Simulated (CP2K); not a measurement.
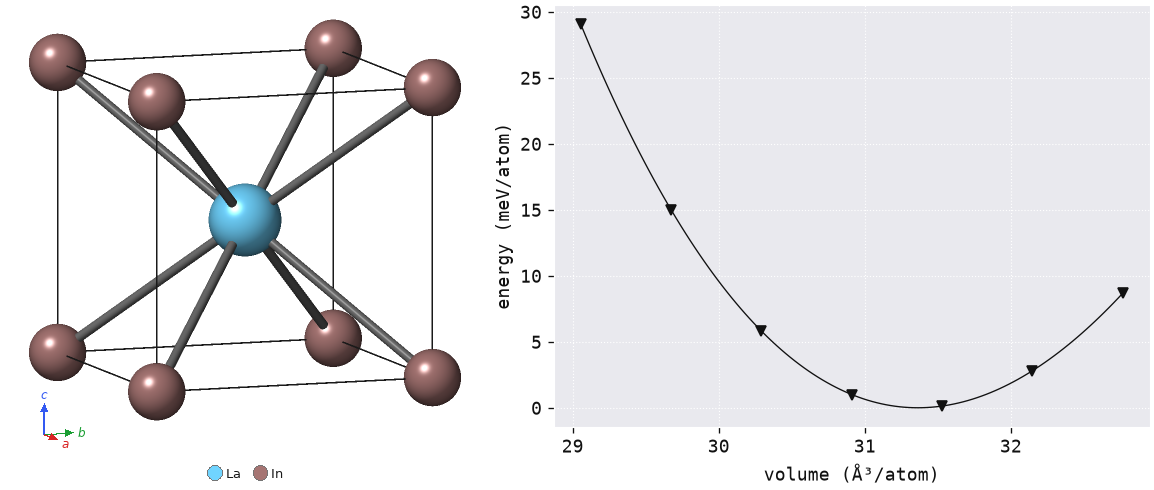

The figure shows the energy against volume for LaIn, space group Pm-3m (No. 221). The conventional cell is drawn beside the plot.

Starting cell:
```yaml
crystal:
  lattice:
    - [3.95408, 0.00000, 0.00000]
    - [0.00000, 3.95408, 0.00000]
    - [0.00000, 0.00000, 3.95408]
  atoms:
    - { symbol: La, position: [0.50000, 0.50000, 0.50000] }
    - { symbol: In, position: [0.00000, 0.00000, 0.00000] }
```

How it was computed, with CP2K 2026.2: DFT in Gaussian orbitals with a plane-wave density, no spin polarisation; energies at scaled volumes of the given cell, shape and fractions fixed, counted from the fit's minimum, third-order Birch-Murnaghan fit. Level: PBE.

- k mesh: 7×7×7
- occupations: Fermi–Dirac
- smearing width: 0.05 eV
- potentials: GTH PBE with UZH TZVP basis
- density cutoff: 6123 eV
- program settings: ngrids 4, basis sets La TZVP-MOLOPT-SR-GTH-q11, basis sets In TZVP-MOLOPT-PBE-GTH-q13, cutoff ry 450 Ry, rel cutoff ry 60 Ry

From this curve and the settings, what does the calculation give for the pressure at the same points?

The pressure falls from 4.32 GPa at volume 29.06 Å³/atom to −1.91 GPa at 32.77 Å³/atom, and changes sign near 31.37 Å³/atom.

```csv
volume (Å³/atom),pressure (GPa)
29.06,4.32
29.67,2.99
30.29,1.79
30.91,0.72
31.53,-0.25
32.15,-1.12
32.77,-1.91
```

Cost: the PBE equation of state behind this (2 atoms in its input) took 17 min of wall time on one thread of Arm Neoverse N1. The host was shared with other jobs, which can slow a run.
